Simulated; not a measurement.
**Collinear magnetic orders of CrSe2**

Aim: find out whether CrSe2 carries moments, and which collinear order costs least.

Method: PBEsol with U = 3.5 eV on Cr d; plane-wave spin-polarised DFT, collinear, default PAW files, self-consistent single point.

**1. The starting structure**

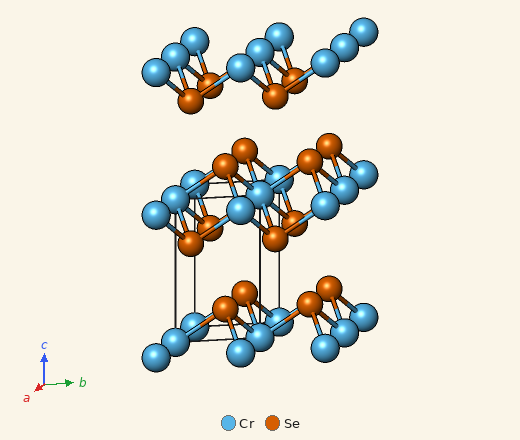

The starting structure, seen slightly off an axis (chromium blue, selenium orange). 2×2×2 cells are drawn. Bonds to atoms that aren't drawn are left out. Some periodic images of atoms are drawn too.

**2. Start 1: ferro +**

The first start has every moment pointing the same way.

input.yaml reads:

```yaml
crystal:
  lattice:
    - [3.5280658036, 0.0, 0.0]
    - [-1.7640329018, 3.0553946121, 0.0]
    - [0.0, 0.0, 5.7730268628]
  atoms:
    - { symbol: Cr, position: [0.0, 0.0, 0.0], spin: 3.0 }
    - { symbol: Se, position: [0.66666667, 0.33333333, 0.75285101] }
    - { symbol: Se, position: [0.33333333, 0.66666667, 0.24714899] }
magnetization:
  spin_polarized: true
kpoints:
  mp_grid: { grid: [8, 8, 4] }
hamiltonian:
  xc: pbesol
  hubbard: { sites: [{ species: Cr, l: d, u_eff: 3.5 }] }
scf:
  occupations: { method: fermi_dirac, width: 0.02 }
checkpoint:
  write: ground.run
  compress: false
  write_wavefunctions: false
  write_every: 100000
```

Started as:

```console
$ dft run input.yaml --threads 2 --pin off --max-ram 5120MiB --backend cpu --events-out ev --progress --plain --runs-dir out
```

Numbers of over 12 decimals in the logs are rounded to 6 here.

What it wrote:

```text
Cr: projections on atomic orbitals take those of the free atom [Ne] 3s2 3p6 3d5 4s1, of charge +0.00 (hamiltonian.pseudopotentials.projection_atoms); the dataset's partial waves leave at most 7.0e-7 of an orbital's norm unspanned inside its sphere
Se: projections on atomic orbitals take those of the free atom [Ar] 3d10 4s2 4p4, of charge +0.00 (hamiltonian.pseudopotentials.projection_atoms); the dataset's partial waves leave at most 2.3e-6 of an orbital's norm unspanned inside its sphere
Engine: dft, aarch64-unknown-linux-gnu
Pseudopotentials: kind: paw
Pseudopotential: Cr, paw, valence charge 14, recommended cutoff 420 eV (normal), Cr.paw
Pseudopotential: Se, paw, valence charge 16, recommended cutoff 420 eV (normal), Se.paw
Functional definition: PBEsol
  exchange = pbesol_x
  correlation = pbesol_c
Crystal: 3 atoms, lattice volume = 62.231 Å³
Basis set: ecut = 420 eV, 1213 PW (Γ)
Bands: 30, of which v1, the nominal top of the filled ones, is band 23 counted from 1 (22 counted from 0)
Symmetry: 12 space group operations
Space group: P-3m1 (ITA 164), of the structure as read, at distance tolerance 4.0e-5 Å
Magnetic group: BNS 164.85 (UNI 1315), of the structure as read, at distance tolerance 4.0e-5 Å
k-points: 35 of 256
Non-local potential: Cr, projectors of the file, l = 0: 3, l = 1: 2, l = 2: 3, l = 3: 1
Non-local potential: Se, projectors of the file, l = 0: 2, l = 1: 2, l = 2: 3, l = 3: 1
PAW form: soft (Blöchl's): semilocal exchange-correlation on the pseudo side does not see the compensation charge
PAW frozen core: Cr, regenerated for the run's functional, and the local potential with it (the file was generated under x = pbe(κ = 0.804, μ = 0.219515), c = pbe(β = 0.066725))
PAW frozen core: Se, regenerated for the run's functional, and the local potential with it (the file was generated under x = pbe(κ = 0.804, μ = 0.219515), c = pbe(β = 0.066725))
PAW one-centre angular grid: Cr, 590 points (default); XC on 64 Gauss nodes
PAW one-centre angular grid: Se, 590 points (default); XC on 64 Gauss nodes
Initial density: superposition of atomic densities (chi_scale 0.1, normalization cell, long waves kept (reshape's long-wave potential 0.06 eV rms))
Starting moments: Σ|m| = 3 μB on 1 of 3 sites
Initial wavefunctions: pseudopotential atomic-orbital guess
Functional: x = pbesol(κ = 0.804, μ = 0.123457), c = pbesol(β = 0.046)
SCF iter   1: F=—  HF=-14196.312272 eV  |F-HF|=—  |Δ(HF+E_count)|=         —  Δρ=3.00e-2 (↑3.00e-2 ↓2.49e-2)  dr2=2.12e0  dr2_m=2.09e-1  M=2.634 μB ∫|m|=3.826 μB  β_m=1.00  ethr=3.10e-3  ⟨swp⟩=5.5  Hψ=7807  notcnv=0
preconditioner: auto → Resta (q_TF=auto, 2.594 Å⁻¹)  ε∞=5.3  [insulator: Δε(μ)=0.106 eV  Ē_g=9.605 eV  σ=0.020 eV  W_gap=0.77  n_scr=22 (ndim 8)  ℏωp=20.0 eV  f_vac=0.020  D(μ)=0.46/eV (n_scr^D=2)  ε∞_Penn≈5.3]
spin=Collinear: Resta preconditioning applied to the charge; magnetization (m = ρ↑ − ρ↓) channel mixes plain (no charge-response kernel on spin).
SCF iter   2: F=—  HF=-14196.492226 eV  |F-HF|=—  |Δ(HF+E_count)|=   1.80e-1  Δρ=1.57e-2 (↑1.57e-2 ↓1.54e-2)  dr2=9.42e-1  dr2_m=9.29e-3  M=2.565 μB ∫|m|=4.097 μB  β_m=1.00  ethr=3.10e-3  ⟨swp⟩=2.0  Hψ=3026  notcnv=0  defer=131
preconditioner: auto → Kerker (q_TF=auto, 2.594 Å⁻¹)  [metal: Δε(μ)=0.019 eV  Ē_g=9.747 eV  σ=0.020 eV  W_gap=0.23  n_scr=22 (ndim 8)  ℏωp=20.0 eV  f_vac=0.020  D(μ)=1.80/eV (n_scr^D=10)]
spin=Collinear: Kerker preconditioning applied to the charge; magnetization (m = ρ↑ − ρ↓) channel mixes plain (no charge-response kernel on spin).
SCF iter   3: F=—  HF=-14196.325978 eV  |F-HF|=—  |Δ(HF+E_count)|=   1.66e-1  Δρ=5.59e-3 (↑4.55e-3 ↓5.59e-3)  dr2=3.78e-2  dr2_m=2.67e-3  M=2.532 μB ∫|m|=4.199 μB  β_m=1.00  ethr=2.05e-3  ⟨swp⟩=2.1  Hψ=2862  notcnv=0  defer=132
SCF iter   4: F=—  HF=-14196.372917 eV  |F-HF|=—  |Δ(HF+E_count)|=   4.69e-2  Δρ=2.68e-3 (↑2.65e-3 ↓2.68e-3)  dr2=1.23e-2  dr2_m=2.53e-4  M=2.537 μB ∫|m|=4.221 μB  β_m=1.00  ethr=8.22e-5  ⟨swp⟩=2.3  Hψ=3162  notcnv=0  defer=134
SCF iter   5: F=—  HF=-14196.408320 eV  |F-HF|=—  |Δ(HF+E_count)|=   3.54e-2  Δρ=8.58e-4 (↑8.58e-4 ↓8.35e-4)  dr2=1.65e-3  dr2_m=7.75e-5  M=2.549 μB ∫|m|=4.217 μB  β_m=0.30  ethr=2.68e-5  ⟨swp⟩=2.8  Hψ=4004  notcnv=0  defer=134
Mixer restart at iter 5: flushing history
spin-set hold released at iteration 5 (site moments contracting): the magnetisation degrees of freedom join the quasi-Newton model from the next iteration; the mixer history was flushed
SCF iter   6: F=—  HF=-14196.430794 eV  |F-HF|=—  |Δ(HF+E_count)|=   2.25e-2  Δρ=8.03e-4 (↑8.03e-4 ↓7.12e-4)  dr2=4.81e-4  dr2_m=2.07e-4  M=2.553 μB ∫|m|=4.198 μB  β_m=0.65  ethr=3.58e-6  ⟨swp⟩=2.0  Hψ=3780  notcnv=0  defer=134
SCF iter   7: F=—  HF=-14196.462050 eV  |F-HF|=—  |Δ(HF+E_count)|=   3.13e-2  Δρ=1.13e-3 (↑9.48e-4 ↓1.13e-3)  dr2=1.06e-3  dr2_m=3.36e-4  M=2.579 μB ∫|m|=4.131 μB  β_m=0.68  ethr=1.05e-6  ⟨swp⟩=2.2  Hψ=3967  notcnv=0  defer=133
SCF iter   8: F=—  HF=-14196.463295 eV  |F-HF|=—  |Δ(HF+E_count)|=   1.25e-3  Δρ=1.82e-3 (↑1.82e-3 ↓3.52e-4)  dr2=1.66e-3  dr2_m=6.55e-4  M=2.577 μB ∫|m|=4.098 μB  β_m=0.84  ethr=1.05e-6  ⟨swp⟩=2.0  Hψ=4181  notcnv=0  defer=134
SCF iter   9: F=—  HF=-14196.463876 eV  |F-HF|=—  |Δ(HF+E_count)|=   5.80e-4  Δρ=4.69e-4 (↑4.69e-4 ↓3.01e-4)  dr2=7.42e-5  dr2_m=7.62e-5  M=2.584 μB ∫|m|=4.078 μB  β_m=0.76  ethr=1.05e-6  ⟨swp⟩=2.0  Hψ=3868  notcnv=0  defer=134
SCF iter  10: F=—  HF=-14196.463838 eV  |F-HF|=—  |Δ(HF+E_count)|=   3.77e-5  Δρ=1.64e-4 (↑2.93e-5 ↓1.64e-4)  dr2=2.95e-5  dr2_m=4.54e-6  M=2.587 μB ∫|m|=4.063 μB  β_m=0.88  ethr=1.61e-7  ⟨swp⟩=2.0  Hψ=3590  notcnv=0  defer=134
SCF iter  11: F=—  HF=-14196.463848 eV  |F-HF|=—  |Δ(HF+E_count)|=   9.52e-6  Δρ=4.09e-5 (↑2.86e-5 ↓4.09e-5)  dr2=6.53e-6  dr2_m=5.65e-8  M=2.587 μB ∫|m|=4.058 μB  β_m=0.88  ethr=6.41e-8  ⟨swp⟩=2.3  Hψ=2860  notcnv=0  defer=134
SCF iter  12: F=—  HF=-14196.463847 eV  |F-HF|=—  |Δ(HF+E_count)|=   2.49e-7  Δρ=1.23e-5 (↑1.23e-5 ↓8.94e-6)  dr2=4.76e-7  dr2_m=4.46e-9  M=2.587 μB ∫|m|=4.056 μB  β_m=0.94  ethr=1.42e-8  ⟨swp⟩=1.5  Hψ=2147  notcnv=0  defer=134
SCF iter  13: F=—  HF=-14196.463847 eV  |F-HF|=—  |Δ(HF+E_count)|=   1.76e-8  Δρ=1.35e-5 (↑1.35e-5 ↓5.25e-6)  dr2=3.97e-7  dr2_m=1.18e-8  M=2.587 μB ∫|m|=4.056 μB  β_m=0.97  ethr=1.04e-9  ⟨swp⟩=2.0  Hψ=2482  notcnv=0  defer=134
SCF iter  14: F=-14196.463847 eV  HF=-14196.463847 eV  |F-HF|=1.75e-8  |Δ(HF+E_count)|=   3.42e-8  Δρ=3.23e-6 (↑3.23e-6 ↓1.17e-6)  dr2=2.54e-8  dr2_m=1.11e-9  M=2.587 μB ∫|m|=4.056 μB  ethr=2.17e-10  ⟨swp⟩=1.0  Hψ=4387  notcnv=0
SCF 1 converged in 14 iterations: F = -14196.463847 eV  dr2 = 2.54e-8
  greatest PAW one-centre occupation: 1.000 electrons in one spin orbital (limit 2), on the Cr atom at site 0 (counted from 0), in its partial waves of l = 0
SCF converged after 14 iterations
Magnetization: 2.5868 μB (24.2934 up, 21.7066 down)
Absolute magnetization: 4.0219 μB (∫|ρ↑−ρ↓|, with the PAW one-centre terms)
Spin contamination: 0.4639 ħ² per cell (⟨S²⟩ above its minimum at these occupations)
Per-site moments (μB) at R_I (Å): [(2.964437, 1.025860), (-0.254026, 1.025860), (-0.254026, 1.025860)]
Free energy (F): -14196.463847 eV
Harris-Foulkes:  -14196.463847 eV  (|F-HF|=1.75e-8)
Internal energy: -14196.462562 eV  (E = F + TS)
E sigma→0 (E₀):  -14196.463205 eV
Entropy (-TS):   -0.001285 eV (-0.428 meV/atom)
Fermi energy:    9.226473 eV
--- Per-component energies (eV) ---
  E_band       = -989.474834
  E_kinetic    = 578.966614
  E_local      = -6650.983785  (includes V_loc(G=0)·N_el)
  E_nonlocal   = -1100.404004
  E_hartree    = 3183.573327
  E_xc         = -344.097949
  E_vxc        = -372.156359  (∫ρ·V_xc dr)
  E_hubbard    = 2.062541  (on-site DFT+U / exact-exchange correction)
  E_vhub       = -4.385256  (the Hubbard potential's part of the band-sum identity)
  E_paw        = -4906.137764  (= ΣΔE_a)
  E_vpaw       = 192.350972  (= ΣTr[D̂ρ^β])
  E_aug_tail   = -0.000850  (compensation charges beyond the density's cutoff)
  E_ewald      = -4961.617592
  E_core_change = 2.176900  (= ΣΔE_core)
  E_smearing   = -0.001285  (= −TS)
  E_closure    = 0.000000  (closes the sum)
  Σ components = -14196.463847   (vs F -14196.463847, Δ=0.00e0)
Occupation matrices written to <dir>
```

Run time: 4.1 s. Hardware: 2 threads of Arm Neoverse V2, shared host; peak memory 0.42 GiB; 7.9 s of CPU time.

In the SCF lines HF is the Harris–Foulkes energy and dr2 the Hartree energy of the density residual, in eV; the loop may stop once dr2 is under the threshold and the program's other checks hold. Hψ counts applications of the Hamiltonian.

Site moment by atom:

```csv
atom,site moment (μB)
Cr1,2.96
Se2,-0.25
Se3,-0.25
```

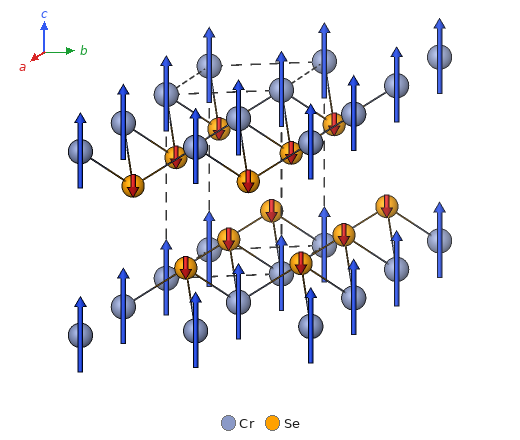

Site moment as arrows, the longest 2.96 μB. Up and down stand for the sign. Arrows give size and sign along the axis of quantisation, drawn up and down the page. Each arrow also spans its atom, so small moments look longer than they are. The two directions have two colours. Bonds to atoms that aren't drawn are left out. 3×2×1 cells are drawn. Some periodic images of atoms are drawn too.

The run ends ferromagnetic, with moments up to 2.96 μB.

**3. Order 2, typed as antiferro q=(0,1/2,0) +−**

Wavevectors q are in fractions of the reciprocal vectors of the first cell as typed.

Now an order with opposed moments, at the same cutoff and smearing.

To compare like with like, the orbital state of the lowest run so far is carried over.

The cell is doubled to 6 atoms to hold this order.

input.yaml reads:

```yaml
crystal:
  lattice:
    - [3.5280658036, 0.0, 0.0]
    - [-3.5280658036, 6.1107892242, 0.0]
    - [0.0, 0.0, 5.7730268628]
  atoms:
    - { symbol: Cr, position: [0.0, 0.0, 0.0], spin: 3.0 }
    - { symbol: Cr, position: [0.0, 0.5, 0.0], spin: -3.0 }
    - { symbol: Se, position: [0.66666667, 0.166666665, 0.75285101] }
    - { symbol: Se, position: [0.66666667, 0.666666665, 0.75285101] }
    - { symbol: Se, position: [0.33333333, 0.333333335, 0.24714899] }
    - { symbol: Se, position: [0.33333333, 0.833333335, 0.24714899] }
magnetization:
  spin_polarized: true
kpoints:
  mp_grid: { grid: [8, 4, 4] }
hamiltonian:
  xc: pbesol
  hubbard:
    occupation_matrices:
      a0_more:
        matrix:
          - [0.9652, 0.0, 0.0, 0.0, 0.0]
          - [0.0, 0.7134, 0.0, 0.0, -0.1677]
          - [0.0, 0.0, 0.7134, -0.1677, 0.0]
          - [0.0, 0.0, -0.1677, 0.852, 0.0]
          - [0.0, -0.1677, 0.0, 0.0, 0.852]
      a0_less:
        matrix:
          - [0.0671, 0.0, 0.0, 0.0, 0.0]
          - [0.0, 0.2101, 0.0, 0.0, 0.0985]
          - [0.0, 0.0, 0.2101, 0.0985, 0.0]
          - [0.0, 0.0, 0.0985, 0.1399, 0.0]
          - [0.0, 0.0985, 0.0, 0.0, 0.1399]
    sites:
      - { site: 0, l: d, u_eff: 3.5, starting_ns: [{ spin: up, occupation_matrix: a0_more }, { spin: down, occupation_matrix: a0_less }] }
      - { site: 1, l: d, u_eff: 3.5, starting_ns: [{ spin: up, occupation_matrix: a0_less }, { spin: down, occupation_matrix: a0_more }] }
scf:
  occupations: { method: fermi_dirac, width: 0.02 }
  lower_state_search: "off"
checkpoint:
  write: ground.run
  compress: false
  write_wavefunctions: false
  write_every: 100000
```

What it wrote:

```text
[...]
Crystal: 6 atoms, lattice volume = 124.462 Å³
Basis set: ecut = 420 eV, 2457 PW (Γ)
Bands: 59, of which v1, the nominal top of the filled ones, is band 46 counted from 1 (45 counted from 0)
Symmetry: 4 space group operations
[...]
k-points: 46 of 128
[...]
Starting moments: Σ|m| = 6 μB on 2 of 6 sites
Starting magnetic order: antiferromagnet; a translation exchanges its spin sublattices: spin-degenerate at every k-point
[...]
SCF iter   1: F=—  HF=-28393.023449 eV  |F-HF|=—  |Δ(HF+E_count)|=         —  Δρ=2.86e-2 (↑2.86e-2 ↓2.86e-2)  dr2=3.74e0  dr2_m=4.28e-1  M=0.000 μB ∫|m|=6.858 μB  β_m=1.00  ethr=3.10e-3  ⟨swp⟩=5.7  Hψ=8917  notcnv=0  defer=30
[...]
SCF iter  14: F=-28392.741731 eV  HF=-28392.741731 eV  |F-HF|=2.84e-10  |Δ(HF+E_count)|=   9.30e-8  Δρ=1.80e-6 (↑1.80e-6 ↓1.80e-6)  dr2=9.25e-9  dr2_m=1.97e-9  M=0.000 μB ∫|m|=7.174 μB  ethr=1.09e-10  ⟨swp⟩=1.1  Hψ=6045  notcnv=0
SCF 1 converged in 14 iterations: F = -28392.741731 eV  dr2 = 9.25e-9
[...]
SCF converged after 14 iterations
Magnetization: 0.0000 μB (46.0000 up, 46.0000 down)
Absolute magnetization: 7.1697 μB (∫|ρ↑−ρ↓|, with the PAW one-centre terms)
[...]
Per-site moments (μB) at R_I (Å): [(2.900620, 1.025860), (-2.900620, 1.025860), (-0.060027, 1.025860), (0.060027, 1.025860), (0.060027, 1.025860), (-0.060027, 1.025860)]
Free energy (F): -28392.741731 eV
[...]
Internal energy: -28392.735521 eV  (E = F + TS)
E sigma→0 (E₀):  -28392.738626 eV
Entropy (-TS):   -0.006210 eV (-1.035 meV/atom)
Fermi energy:    9.317299 eV
[...]
--- Specified on-site occupations, and those of the state reported ---
  electrons in the specified blocks: 9.7262 specified, 9.7153 found
  site 0 (l=d) ↑: largest change of an orbital's occupation 0.0327; electrons 4.0960 specified, 4.0572 found; spectral distance 0.0346
  site 1 (l=d) ↓: largest change of an orbital's occupation 0.0327; electrons 4.0960 specified, 4.0572 found; spectral distance 0.0346
[...]
Occupation matrices written to <dir>
```

It took 11 s on 2 threads; peak memory 0.78 GiB; 22 s of CPU time.

Site moment by atom:

```csv
atom,site moment (μB)
Cr1,2.90
Cr2,-2.90
Se3,-0.06
Se4,0.06
Se5,0.06
Se6,-0.06
```

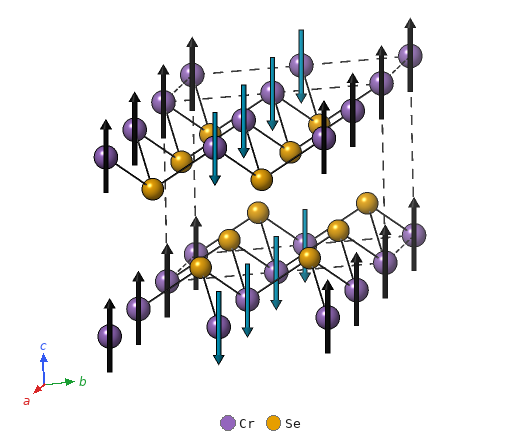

Site moment as arrows, the longest 2.90 μB. Up and down stand for the sign. Arrows give size and sign along the axis of quantisation, drawn up and down the page. The two directions have two colours. Bonds to atoms that aren't drawn are left out. 3×1×1 cells are drawn. Some periodic images of atoms are drawn too.

The run ends antiferromagnetic, with moments up to 2.90 μB, 31.0 meV an atom above the first run in free energy.

**4. Run 3 (antiferro q=(0,1/2,1/2) +−)**

The density is converged from the given moments; the state reached depends on that start.

To compare like with like, the orbital state of the lowest run so far is carried over.

This order needs a doubled cell of 6 atoms.

This run holds the same structure in another cell (c 5.773 → 6.766 Å, α 90.0 → 58.6°, β 90.0 → 105.1°).

input.yaml, the sections that differ from step 3:

```yaml
crystal:
  lattice:
    - [3.5280658036, 0.0, 0.0]
    - [-3.5280658036, 6.1107892242, 0.0]
    - [-1.7640329018, 3.0553946121, 5.7730268628]
  atoms:
    - { symbol: Cr, position: [0.0, 0.0, 0.0], spin: 3.0 }
    - { symbol: Cr, position: [0.0, 0.5, 0.0], spin: -3.0 }
    - { symbol: Se, position: [0.66666667, 0.79024116, 0.75285101] }
    - { symbol: Se, position: [0.66666667, 0.29024116, 0.75285101] }
    - { symbol: Se, position: [0.33333333, 0.20975884, 0.24714899] }
    - { symbol: Se, position: [0.33333333, 0.70975884, 0.24714899] }
kpoints:
  mp_grid: { grid: [8, 4, 8] }
# magnetization, hamiltonian, scf, checkpoint: as in step 3
```

What it wrote:

```text
[...]
Crystal: 6 atoms, lattice volume = 124.462 Å³
Basis set: ecut = 420 eV, 2429 PW (Γ)
Bands: 59, of which v1, the nominal top of the filled ones, is band 46 counted from 1 (45 counted from 0)
Symmetry: 4 space group operations
[...]
k-points: 78 of 256
[...]
Starting moments: Σ|m| = 6 μB on 2 of 6 sites
[...]
Free energy (F): -28392.735761 eV
[...]
Internal energy: -28392.731531 eV  (E = F + TS)
E sigma→0 (E₀):  -28392.733646 eV
Entropy (-TS):   -0.004230 eV (-0.705 meV/atom)
Fermi energy:    9.240247 eV
[...]
--- Specified on-site occupations, and those of the state reported ---
  electrons in the specified blocks: 9.7262 specified, 9.7171 found
[...]
Occupation matrices written to <dir>
[key lines of the parts left out:]
SCF converged after 14 iterations
Magnetization: 0.0000 μB (46.0000 up, 46.0000 down)
```

Elapsed: 18 s, on 2 threads; peak memory 1.1 GiB.

Site moment by atom:

```csv
atom,site moment (μB)
Cr1,2.90
Cr2,-2.90
Se3,0.04
Se4,-0.04
Se5,0.04
Se6,-0.04
```

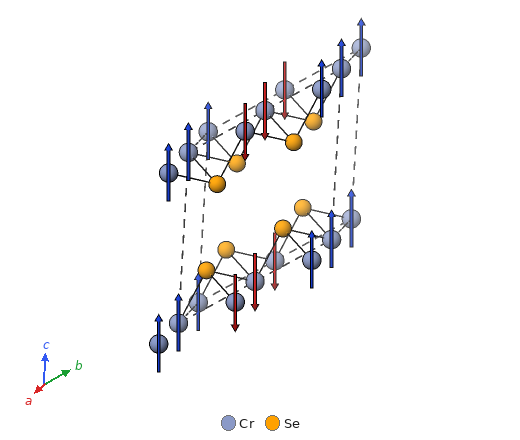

Site moment as arrows, the longest 2.90 μB. Up and down stand for the sign. Arrows give size and sign along the axis of quantisation, drawn up and down the page. The two directions have two colours. Bonds to atoms that aren't drawn are left out. 2×1×1 cells are drawn. Some periodic images of atoms are drawn too.

The run ends antiferromagnetic, with moments up to 2.90 μB, 32.0 meV an atom above the first run in free energy.

**5. Order 4, typed as antiferro q=(0,0,1/2) +−**

The density is converged from the given moments; the state reached depends on that start.

To compare like with like, the orbital state of the lowest run so far is carried over.

The cell is doubled to 6 atoms to hold this order.

This run holds the same structure in another cell (b 7.056 → 3.528 Å, c 6.766 → 11.546 Å, α 58.6 → 90.0°, β 105.1 → 90.0°).

input.yaml, the sections that differ from step 4:

```yaml
crystal:
  lattice:
    - [3.5280658036, 0.0, 0.0]
    - [-1.7640329018, 3.0553946121, 0.0]
    - [0.0, 0.0, 11.5460537256]
  atoms:
    - { symbol: Cr, position: [0.0, 0.0, 0.0], spin: 3.0 }
    - { symbol: Cr, position: [0.0, 0.0, 0.5], spin: -3.0 }
    - { symbol: Se, position: [0.66666667, 0.33333333, 0.376425505] }
    - { symbol: Se, position: [0.66666667, 0.33333333, 0.876425505] }
    - { symbol: Se, position: [0.33333333, 0.66666667, 0.123574495] }
    - { symbol: Se, position: [0.33333333, 0.66666667, 0.623574495] }
kpoints:
  mp_grid: { grid: [8, 8, 2] }
# magnetization, hamiltonian, scf, checkpoint: as in step 4
```

What it wrote:

```text
[...]
Crystal: 6 atoms, lattice volume = 124.462 Å³
Basis set: ecut = 420 eV, 2409 PW (Γ)
Bands: 59, of which v1, the nominal top of the filled ones, is band 46 counted from 1 (45 counted from 0)
Symmetry: 12 space group operations
[...]
k-points: 20 of 128
[...]
Starting moments: Σ|m| = 6 μB on 2 of 6 sites
[...]
Free energy (F): -28392.927802 eV
[...]
Internal energy: -28392.924740 eV  (E = F + TS)
E sigma→0 (E₀):  -28392.926271 eV
Entropy (-TS):   -0.003062 eV (-0.510 meV/atom)
Fermi energy:    9.324233 eV
[...]
--- Specified on-site occupations, and those of the state reported ---
  electrons in the specified blocks: 9.7262 specified, 9.7189 found
[...]
Occupation matrices written to <dir>
[key lines of the parts left out:]
SCF converged after 12 iterations
Magnetization: 0.0000 μB (46.0000 up, 46.0000 down)
```

The job ended after 5.8 s (2 threads; peak memory 0.57 GiB; 11 s of CPU time).

The run ends antiferromagnetic, with moments up to 3.00 μB.

(Continued in part 2 of 2.)

[Logs and program files are shortened in this print: banners, set-up blocks, solver, clock and traceback lines can be left out without a mark of their own.]

[Logs are printed without paths, hosts, clocks, repeated set-up lines and the standing remarks that a program may print on its own settings, such as how far it seeks lower states.]

[Hosts, paths, dates, database ids (printed as entryN), source tags and the programs' standing remarks are cut or masked in the printed files.]

[Where a cell is said to come from a database of computed structures, the database is the Materials Project.]
